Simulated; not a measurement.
# Na_Li (−1) in a 54-atom cell of LiF (Fm-3m)

Wanted: the geometry of Na_Li at charge −1 in LiF (Fm-3m), and the states that it brings. We take a cell of 54 host atoms with 1 Li taken out and 1 Na put in.

Method: plane-wave PAW DFT, PBEsol; relaxation and single points of a defect supercell at fixed charge in a uniform background.

## 1. Starting point

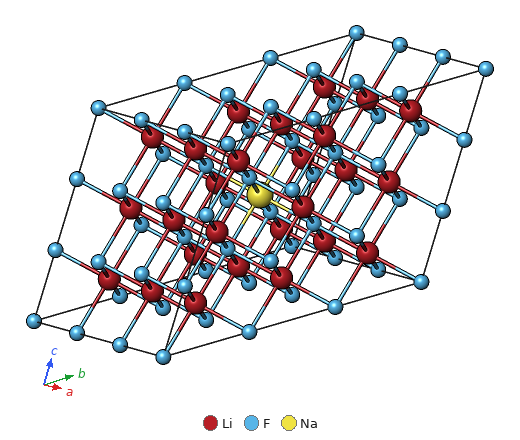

The starting structure, seen from a free direction (lithium red, fluorine blue, sodium yellow). Bonds to atoms that aren't drawn are left out. Some periodic images of atoms are drawn too.

The cell holds 54 atoms: 26 Li, 27 F and 1 Na. Cell: a = 8.499 Å, b = 8.499 Å, c = 8.499 Å, α = 60.0°, β = 60.0°, γ = 60.0°. It derives from LiF (space group Fm-3m). Nearest the centre at fractional (0.667, 0.667, 0.333): Na51 at 0.00 Å, F28 at 2.00 Å, F34 at 2.00 Å, F32 at 2.00 Å, F44 at 2.00 Å, F46 at 2.00 Å, F50 at 2.00 Å, Li13 at 2.83 Å. The cell carries charge −1.

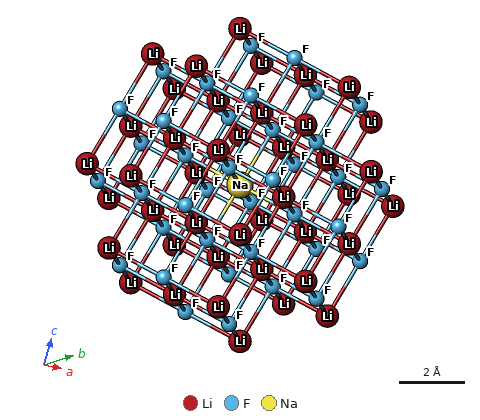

The atoms within 5 Å of the centre.

Coordinates:

```xyz
54
Lattice="0.0000 6.0099 6.0099 6.0099 0.0000 6.0099 6.0099 6.0099 0.0000" Properties=species:S:1:pos:R:3 pbc="T T T"
Li    0.0000    0.0000    0.0000
F     2.0033    2.0033    2.0033
Li    2.0033    2.0033    0.0000
F     4.0066    4.0066    2.0033
Li    4.0066    4.0066    0.0000
F     6.0099    6.0099    2.0033
Li    2.0033    0.0000    2.0033
F     4.0066    2.0033    4.0066
Li    4.0066    2.0033    2.0033
F     6.0099    4.0066    4.0066
Li    6.0099    4.0066    2.0033
F     8.0132    6.0099    4.0066
Li    4.0066    0.0000    4.0066
F     6.0099    2.0033    6.0099
Li    6.0099    2.0033    4.0066
F     8.0132    4.0066    6.0099
Li    8.0132    4.0066    4.0066
F    10.0165    6.0099    6.0099
Li    0.0000    2.0033    2.0033
F     2.0033    4.0066    4.0066
Li    2.0033    4.0066    2.0033
F     4.0066    6.0099    4.0066
Li    4.0066    6.0099    2.0033
F     6.0099    8.0132    4.0066
Li    2.0033    2.0033    4.0066
F     4.0066    4.0066    6.0099
Li    4.0066    4.0066    4.0066
F     6.0099    6.0099    6.0099
Li    6.0099    6.0099    4.0066
F     8.0132    8.0132    6.0099
Li    4.0066    2.0033    6.0099
F     6.0099    4.0066    8.0132
Li    6.0099    4.0066    6.0099
F     8.0132    6.0099    8.0132
Li    8.0132    6.0099    6.0099
F    10.0165    8.0132    8.0132
Li    0.0000    4.0066    4.0066
F     2.0033    6.0099    6.0099
Li    2.0033    6.0099    4.0066
F     4.0066    8.0132    6.0099
Li    4.0066    8.0132    4.0066
F     6.0099   10.0165    6.0099
Li    2.0033    4.0066    6.0099
F     4.0066    6.0099    8.0132
Li    4.0066    6.0099    6.0099
F     6.0099    8.0132    8.0132
Li    6.0099    8.0132    6.0099
F     8.0132   10.0165    8.0132
Li    4.0066    4.0066    8.0132
F     6.0099    6.0099   10.0165
Na    6.0099    6.0099    8.0132
F     8.0132    8.0132   10.0165
Li    8.0132    8.0132    8.0132
F    10.0165   10.0165   10.0165
```

The host's dielectric constants go in as inputs: 2.09 for the electrons alone, 9.46 with the ions, from a response run on this crystal (DFPT, PBEsol) at that run's own cell.

The cell's shortest repeat is 8.5 Å.

The run is spin-polarised, with the moment locked to 1 μB.

## 2. Relaxing the atoms, PBEsol

Random displacements of about 0.05 Å break the site symmetry at the start, so that the relaxation can reach a distorted minimum if there is one. Forces are taken at one point at (¼, ¼, ¼). The cell holds 1 electron more than the neutral one, with a uniform background that keeps it neutral on the whole. The electron count is odd, so at least one spin is unpaired; this run locks the moment at 1 μB.

Input file qm1_M1.relax/input.yaml:

```yaml
crystal:
  lattice:
    - [0.0, 2.00329385, 2.00329385]
    - [2.00329385, 0.0, 2.00329385]
    - [2.00329385, 2.00329385, 0.0]
  atoms:
    - { symbol: Li, position: [0.0, 0.0, 0.0] }
    - { symbol: F, position: [0.5, 0.5, 0.5] }
  supercell: [3, 3, 3]
  defects: [{ substitution: { at: 50, symbol: Na } }]
total_charge: -1
basis:
  ecutwfc: 420
  xc_grid: 2
hamiltonian:
  xc: pbesol
  pseudopotentials: { kind: paw, paw: { folder: soft_1 }, xc_functional: pbe }
kpoints:
  mp_grid: { grid: [1, 1, 1], shift: [0.25, 0.25, 0.25] }
magnetization:
  spin_polarized: true
  initial_magnetization: 1
  spin_locking: { lock_magnetization: hard }
scf:
  occupations: { method: fixed }
  max_iter: 60
output:
  forces: true
  charged_corrections: { epsilon: 2.09, static_epsilon: 9.46 }
relax:
  f_tol: 0.02
  max_steps: 80
  random_displacement: { amplitude: 0.05, seed: 3127 }
checkpoint:
  write: "../qm1_M1.relax.run"
  compress: false
  write_wavefunctions: true
  write_every: 100000
```

Run with:

```bash
$ dft run input.yaml --threads 4 --pin off --max-ram 7536MiB --backend cpu --events-out ev --progress --plain --runs-dir out
```

Numbers of over 12 decimals in the logs are rounded to 6 here.

The program printed:

```text
[... repeated set-up lines and file paths are left out, and long positions are rounded to six places ...]
Engine: dft, aarch64-unknown-linux-gnu
Pseudopotentials: kind: paw
Pseudopotential: Li, paw, valence charge 3, recommended cutoff 420 eV (normal), soft_1/Li.paw
Pseudopotential: F, paw, valence charge 7, recommended cutoff 420 eV (normal), soft_1/F.paw
Pseudopotential: Na, paw, valence charge 9, recommended cutoff 420 eV (normal), soft_1/Na.paw
Functional definition: PBEsol
  exchange = pbesol_x
  correlation = pbesol_c
Crystal: 54 atoms, lattice volume = 434.138 Å³
Basis set: ecut = 420 eV, 8441 PW (Γ), exchange–correlation on 120×120×120 points (8 copies of the dense FFT grid, shifted against one another)
Bands: 193, of which v1, the nominal top of the filled ones, is band 139 counted from 1 (138 counted from 0)
Symmetry: 1 space group operations
k-points: 1
Non-local potential: Li, projectors of the file, l = 0: 3, l = 1: 2, l = 2: 1
Non-local potential: F, projectors of the file, l = 0: 2, l = 1: 2, l = 2: 1
Non-local potential: Na, projectors of the file, l = 0: 3, l = 1: 2, l = 2: 1
PAW form: soft (Blöchl's): semilocal exchange-correlation on the pseudo side does not see the compensation charge
PAW frozen core: F, regenerated for the run's functional, and the local potential with it (the file was generated under x = pbe(κ = 0.804, μ = 0.219515), c = pbe(β = 0.066725))
PAW frozen core: Na, regenerated for the run's functional, and the local potential with it (the file was generated under x = pbe(κ = 0.804, μ = 0.219515), c = pbe(β = 0.066725))
PAW one-centre angular grid: Li, 110 points (default); XC on 64 Gauss nodes
PAW one-centre angular grid: F, 110 points (default); XC on 64 Gauss nodes
PAW one-centre angular grid: Na, 110 points (default); XC on 64 Gauss nodes
Initial density: superposition of atomic densities (chi_scale 0.1, normalization cell, long waves kept (reshape's long-wave potential 0.30 eV rms))
Starting moments: Σ|m| = 1 μB on 54 of 54 sites
Initial wavefunctions: pseudopotential atomic-orbital guess
Functional: x = pbesol(κ = 0.804, μ = 0.123457), c = pbesol(β = 0.046)
SCF iter   1: F=—  HF=-28441.944629 eV  |F-HF|=—  |Δ(HF+E_count)|=         —  Δρ=4.36e-2 (↑4.20e-2 ↓4.36e-2)  dr2=2.26e1  dr2_m=2.72e-2  M=1.000 μB ∫|m|=1.001 μB  β_m=0.30  ethr=3.10e-3  ⟨swp⟩=5.0  Hψ=1170  notcnv=0  defer=92
preconditioner: auto → Resta (q_TF=auto, 2.531 Å⁻¹)  ε∞=3.3  [insulator: Δε(μ)=1.235 eV  Ē_g=15.010 eV  n_scr=112 (ndim 8)  ℏωp=22.8 eV  f_vac=0.000  ε∞_Penn≈3.3]
spin=Collinear: Resta preconditioning applied to the charge; magnetization (m = ρ↑ − ρ↓) channel mixes plain (no charge-response kernel on spin).
SCF iter   2: F=—  HF=-28438.384109 eV  |F-HF|=—  |Δ(HF+E_count)|=    3.56e0  Δρ=2.62e-2 (↑2.42e-2 ↓2.62e-2)  dr2=8.49e0  dr2_m=1.16e-2  M=1.000 μB ∫|m|=1.004 μB  β_m=0.49  ethr=3.10e-3  ⟨swp⟩=2.0  Hψ=696  notcnv=0  defer=92
SCF iter   3: F=—  HF=-28437.640758 eV  |F-HF|=—  |Δ(HF+E_count)|=   7.43e-1  Δρ=8.42e-3 (↑7.63e-3 ↓8.42e-3)  dr2=9.90e-1  dr2_m=2.07e-3  M=1.000 μB ∫|m|=1.016 μB  β_m=0.61  ethr=3.06e-3  ⟨swp⟩=2.5  Hψ=644  notcnv=0  defer=99
SCF iter   4: F=—  HF=-28437.571688 eV  |F-HF|=—  |Δ(HF+E_count)|=   6.91e-2  Δρ=1.86e-3 (↑1.78e-3 ↓1.86e-3)  dr2=4.53e-2  dr2_m=4.29e-4  M=1.000 μB ∫|m|=1.025 μB  β_m=0.69  ethr=3.57e-4  ⟨swp⟩=2.5  Hψ=637  notcnv=0  defer=105
SCF iter   5: F=—  HF=-28437.579537 eV  |F-HF|=—  |Δ(HF+E_count)|=   7.85e-3  Δρ=5.64e-4 (↑5.64e-4 ↓5.45e-4)  dr2=3.07e-3  dr2_m=4.01e-5  M=1.000 μB ∫|m|=1.027 μB  β_m=0.82  ethr=1.64e-5  ⟨swp⟩=2.5  Hψ=576  notcnv=0  defer=105
SCF iter   6: F=—  HF=-28437.582550 eV  |F-HF|=—  |Δ(HF+E_count)|=   3.01e-3  Δρ=3.70e-4 (↑3.51e-4 ↓3.70e-4)  dr2=1.16e-3  dr2_m=2.61e-6  M=1.000 μB ∫|m|=1.027 μB  β_m=0.69  ethr=1.11e-6  ⟨swp⟩=2.0  Hψ=621  notcnv=0  defer=105
SCF iter   7: F=—  HF=-28437.582325 eV  |F-HF|=—  |Δ(HF+E_count)|=   2.25e-4  Δρ=4.24e-5 (↑4.24e-5 ↓3.89e-5)  dr2=2.02e-5  dr2_m=1.03e-6  M=1.000 μB ∫|m|=1.027 μB  β_m=0.85  ethr=4.19e-7  ⟨swp⟩=2.0  Hψ=517  notcnv=0  defer=105
SCF iter   8: F=-28437.582340 eV  HF=-28437.582341 eV  |F-HF|=9.49e-7  |Δ(HF+E_count)|=   1.60e-5  Δρ=1.35e-5 (↑1.35e-5 ↓1.26e-5)  dr2=1.46e-6  dr2_m=1.50e-8  M=1.000 μB ∫|m|=1.027 μB  ethr=3.61e-9  ⟨swp⟩=3.5  Hψ=949  notcnv=0
SCF 1 converged in 8 iterations: F = -28437.582340 eV  dr2 = 1.46e-6
  greatest PAW one-centre occupation: 1.000 electrons in one spin orbital (limit 2), on the Na atom at site 50 (counted from 0), in its partial waves of l = 1
relax step   1: F+E_penalty+E_count = -28437.58234036 eV  Δ(F+E_penalty+E_count) = +0.000e0 eV  max|allowed force component| = 1.993e0 eV/Å  Δτ_max = 0.0000 Å  (8 SCF iters, dr2 threshold 1.00e-5 eV, accepted)
[... the SCF cycles and remarks between the steps are left out from here to the last step ...]
relax step   2: F+E_penalty+E_count = -28437.99964937 eV  Δ(F+E_penalty+E_count) = -4.173e-1 eV  max|allowed force component| = 1.276e0 eV/Å  Δτ_max = 0.0549 Å  (5 SCF iters, dr2 threshold 1.00e-4 eV, accepted)
relax step   3: F+E_penalty+E_count = -28438.38001602 eV  Δ(F+E_penalty+E_count) = -3.804e-1 eV  max|allowed force component| = 7.165e-2 eV/Å  Δτ_max = 0.1209 Å  (6 SCF iters, dr2 threshold 1.00e-4 eV, accepted)
relax step   4: F+E_penalty+E_count = -28438.38341052 eV  Δ(F+E_penalty+E_count) = -3.394e-3 eV  max|allowed force component| = 2.319e-2 eV/Å  Δτ_max = 0.0138 Å  (7 SCF iters, accepted)
SCF iter   1: F=—  HF=-28438.383329 eV  |F-HF|=—  |Δ(HF+E_count)|=         —  Δρ=4.20e-4 (↑3.83e-4 ↓4.20e-4)  dr2=1.12e-3  dr2_m=1.33e-5  M=1.000 μB ∫|m|=1.031 μB  β_m=0.30  ethr=6.47e-6  ⟨swp⟩=5.0  Hψ=717  notcnv=0  defer=105
SCF iter   2: F=—  HF=-28438.383590 eV  |F-HF|=—  |Δ(HF+E_count)|=   2.61e-4  Δρ=3.03e-4 (↑2.74e-4 ↓3.03e-4)  dr2=6.09e-4  dr2_m=6.17e-6  M=1.000 μB ∫|m|=1.031 μB  β_m=0.65  ethr=4.04e-7  ⟨swp⟩=1.0  Hψ=402  notcnv=0  defer=104
SCF iter   3: F=—  HF=-28438.383857 eV  |F-HF|=—  |Δ(HF+E_count)|=   2.67e-4  Δρ=3.06e-5 (↑2.52e-5 ↓3.06e-5)  dr2=8.73e-6  dr2_m=1.34e-7  M=1.000 μB ∫|m|=1.031 μB  β_m=0.63  ethr=2.20e-7  ⟨swp⟩=2.0  Hψ=494  notcnv=0  defer=93
SCF iter   4: F=—  HF=-28438.384442 eV  |F-HF|=—  |Δ(HF+E_count)|=   5.85e-4  Δρ=1.34e-5 (↑1.34e-5 ↓1.28e-5)  dr2=1.36e-6  dr2_m=5.85e-8  M=1.000 μB ∫|m|=1.031 μB  β_m=0.76  ethr=3.15e-9  ⟨swp⟩=3.0  Hψ=513  notcnv=0  defer=92
iter 5 did not close the SCF: its close was put off for a magnetic moment that had not settled (scf_convergence_deferred on its scf_iter line)
SCF iter   5: F=-28438.384443 eV  HF=-28438.384443 eV  |F-HF|=7.28e-8  |Δ(HF+E_count)|=   1.02e-6  Δρ=3.01e-6 (↑2.77e-6 ↓3.01e-6)  dr2=9.36e-8  dr2_m=1.63e-9  M=1.000 μB ∫|m|=1.031 μB  β_m=0.88  ethr=3.61e-11  ⟨swp⟩=2.0  Hψ=1174  notcnv=0
SCF iter   6: F=-28438.384443 eV  HF=-28438.384443 eV  |F-HF|=1.83e-9  |Δ(HF+E_count)|=   8.73e-8  Δρ=8.18e-7 (↑8.18e-7 ↓7.86e-7)  dr2=6.52e-9  dr2_m=2.53e-11  M=1.000 μB ∫|m|=1.031 μB  ethr=3.38e-11  ⟨swp⟩=2.0  Hψ=1100  notcnv=0
SCF 5 converged in 6 iterations: F = -28438.384443 eV  dr2 = 6.52e-9
relax step   5: F+E_penalty+E_count = -28438.38444272 eV  Δ(F+E_penalty+E_count) = -1.032e-3 eV  max|allowed force component| = 7.489e-3 eV/Å  Δτ_max = 0.0086 Å  (6 SCF iters, accepted)
NSCF: frozen V_eff on 1 k-points
the band table was solved once a step of the walk had ended and its energy, with any forces and stress, was formed, with the checks that follow a solve (1840 applications of the Hamiltonian). They found nothing against the state; [...]
SCF converged after 6 iterations
Stability checked in part: among states of this total moment the steps that led to this state did not find it unstable. No probe was made; neither looks for a lower state of another moment (fixed_total_moment; see scf.lower_state_search)
Magnetization: 1.0000 μB (139.0000 up, 138.0000 down)
Absolute magnetization: 1.0343 μB (∫|ρ↑−ρ↓|, with the PAW one-centre terms)
Spin contamination: 0.0004 ħ² per cell (⟨S²⟩ above its minimum at these occupations)
Per-site moments (μB) at R_I (Å): [(0.00365638, 0.775144), (0.00240298, 0.817162), (0.00534296, 0.825301), [... 51 left out ...]
Free energy (F): -28438.384443 eV
Harris-Foulkes:  -28438.384443 eV  (|F-HF|=1.83e-9)
Internal energy: -28438.384443 eV  (E = F + TS)
E sigma→0 (E₀):  -28438.384443 eV
Fermi energy:    10.209975 (↑ 10.209975, ↓ 1.147986) eV
--- Per-component energies (eV) ---
  E_band       = -3207.594501
  E_kinetic    = 5945.204069
  E_local      = -18592.212111  (includes V_loc(G=0)·N_el)
  E_nonlocal   = 2140.713767
  E_hartree    = 6419.746771
  E_xc         = -2356.968039
  E_vxc        = -3045.438131  (∫ρ·V_xc dr)
  E_paw        = -6226.829187  (= ΣΔE_a)
  E_vpaw       = -2495.384378  (= ΣTr[D̂ρ^β])
  E_aug_tail   = 0.026467  (compensation charges beyond the density's cutoff)
  E_ewald      = -15769.266825
  E_core_change = 1.200646  (= ΣΔE_core)
  E_smearing   = -0.000000  (= −TS)
  E_closure    = 0.000000  (closes the sum)
  E_deformation_potential = -15.933125  (in the stress; not in F)
  Σ components = -28438.384443   (vs F -28438.384443, Δ=0.00e0)
--- Forces (eV/Å), atoms counted from 1 ---
  atom   1  Li    -0.00004635    -0.00254843     0.00283697
  atom   2  F      0.00043519     0.00039521    -0.00294344
  [... 25 atoms left out ...]
  atom  28  F     -0.00152170    -0.00746718    -0.00080021
  [... 3 atoms left out ...]
  atom  32  F     -0.00158846    -0.00050417    -0.00718456
  [... 1 atom left out ...]
  atom  34  F      0.00062121     0.00170603     0.00151410
  atom  35  Li     0.00070742     0.00098964    -0.00061897
  [... 8 atoms left out ...]
  atom  44  F     -0.00058808    -0.00188489    -0.00163451
  [... 1 atom left out ...]
  atom  46  F      0.00150955     0.00094271     0.00715283
  atom  47  Li    -0.00002448     0.00227562    -0.00232524
  [... 2 atoms left out ...]
  atom  50  F      0.00118822     0.00748943     0.00065396
  atom  51  Na     0.00020895    -0.00018835     0.00031820
  [... 1 atom left out ...]
  atom  53  Li    -0.00008794    -0.00009304    -0.00165780
  [... 1 atom left out ...]
  max |Σ_I F_I| component: 2.88e-6 eV/Å
--- Charged-cell corrections in eV (Makov–Payne, q = -1.000 e, ε = 9.460) ---
  F (periodic)     = -28438.384443  (uncorrected; the corrections below are reported, never added to it)
  E_corr1          = +0.290309  (monopole, q²α_M/2εL)
  F Makov-Payne    = -28438.094133  (F + E_corr1; no measured alignment; for a localised charge, not one spread in a band: unchecked)
  no potential alignment in this run, which stands beside a crystal: run the host's input off dft write-host-input, and read the two finished runs by dft place-levels (neither reads a slab, a wire or a sheet, whose cell leaves a vacuum)
--- Band table (eV) ---
  k-point 0 ↑: bands = ["-44.8933", "-39.0458", "-39.0270", "-39.0128", [... 185 left out ...] "18.4782", "18.9935", "19.2408", "19.2416"]
  k-point 0 ↓: bands = ["-44.8790", "-39.0284", "-39.0106", "-38.9962", [... 185 left out ...] "18.6365", "19.1055", "19.3485", "19.3493"]
--- Relaxed structure (5 steps of the walk, 5 accepted, 0 SCFs on fresh bases) ---
  F+E_penalty+E_count = -28438.38444272 eV   max|allowed force component| = 7.489e-3 eV/Å
  atoms:
    - { symbol: Li, position: [0.001025, 0.000308, -0.000717] }
    - { symbol: F, position: [0.166638, 0.165894, 0.166977] }
    [... 25 atoms left out ...]
    - { symbol: F, position: [0.488699, 0.487723, 0.511522] }
    [... 3 atoms left out ...]
    - { symbol: F, position: [0.488687, 0.843782, 0.155463] }
    [... 1 atom left out ...]
    - { symbol: F, position: [0.488873, 0.843964, 0.511687] }
    - { symbol: Li, position: [0.329569, 0.665904, 0.670694] }
    [... 8 atoms left out ...]
    - { symbol: F, position: [0.844424, 0.487837, 0.155576] }
    [... 1 atom left out ...]
    - { symbol: F, position: [0.844594, 0.488034, 0.511794] }
    - { symbol: Li, position: [0.666648, 0.328879, 0.670655] }
    [... 2 atoms left out ...]
    - { symbol: F, position: [0.844572, 0.844085, 0.155756] }
    - { symbol: Na, position: [0.666638, 0.665895, 0.333633] }
    [... 1 atom left out ...]
    - { symbol: Li, position: [0.666684, 0.665944, 0.670571] }
    [... 1 atom left out ...]
```

Run time: 39 s. Hardware: 4 threads of Arm Neoverse V1, shared host; peak memory 1.2 GiB.

The steps of the relaxation:

```tsv
step	energy less that of the first step (eV)	largest force component (eV/Å)
1	0.0000	1.9932
2	-0.4173	1.2765
3	-0.7977	0.0717
4	-0.8011	0.0232
5	-0.8021	0.0075
```

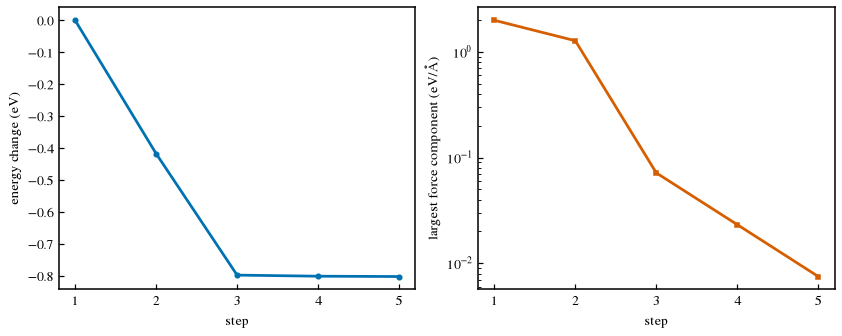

Energy and largest force along the relaxation.

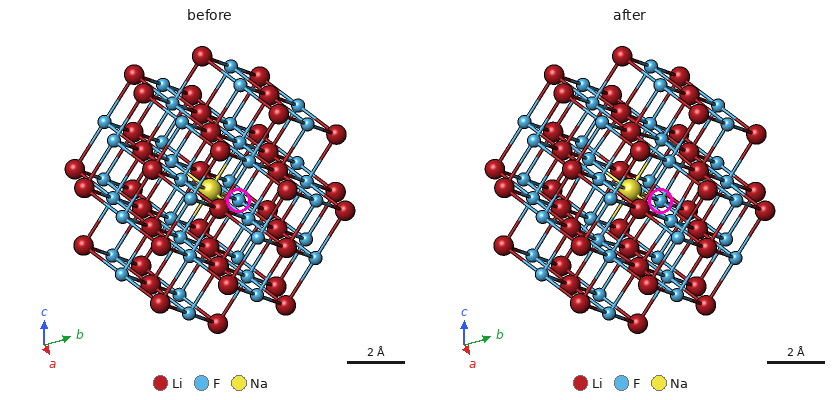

Before and after: the atoms that start within 5 Å of the centre. F32, which moves most, is ringed if it is among them.

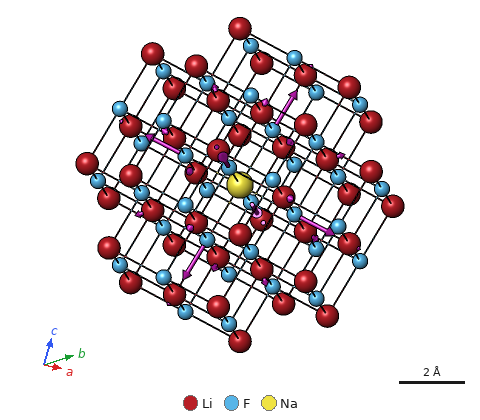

Displacements in the relaxation from the typed sites near the centre, exaggerated, the mean shift taken out; the longest in the cell stands for 0.14 Å.

The atoms that moved most (Å, from the sites as typed, ahead of the random displacement, the mean shift of all atoms taken out):

```tsv
atom	dx	dy	dz	length
F32	-0.002	-0.137	0.000	0.137
F28	-0.002	0.000	-0.137	0.137
F44	-0.137	-0.002	-0.002	0.137
F34	0.137	0.002	0.002	0.137
F46	0.002	0.137	0.001	0.137
F50	0.002	0.000	0.137	0.137
Li35	0.022	0.000	-0.022	0.032
Li13	-0.022	0.000	0.022	0.032
```

The largest force component ends at 0.0075 eV/Å, within the tolerance of 0.02 eV/Å. The energy fell by 0.80 eV, counted from the randomly displaced start.

Neighbours of Na51 at the end:

```tsv
atom	distance (Å)
F28	2.140
F44	2.140
F46	2.140
F32	2.140
F34	2.140
F50	2.140
Li45	2.864
Li49	2.864
Li53	2.864
Li39	2.864
Li47	2.864
Li37	2.865
Li33	2.865
Li15	2.865
Li9	2.865
Li21	2.865
```

(Part 1 of 2 ends here.)

[Logs are printed without paths, hosts, clocks, repeated set-up lines and the standing remarks that a program may print on its own settings, such as how far it seeks lower states.]

[Hosts, paths, dates, database ids (printed as entryN), source tags and the programs' standing remarks are cut or masked in the printed files.]

[A defect's name tells the site on which it was built; relaxed atoms can leave that site.]

[For some hosts the program warned that the k-mesh of the response run may be too coarse for force constants and the static dielectric constant; such warnings are not shown here.]
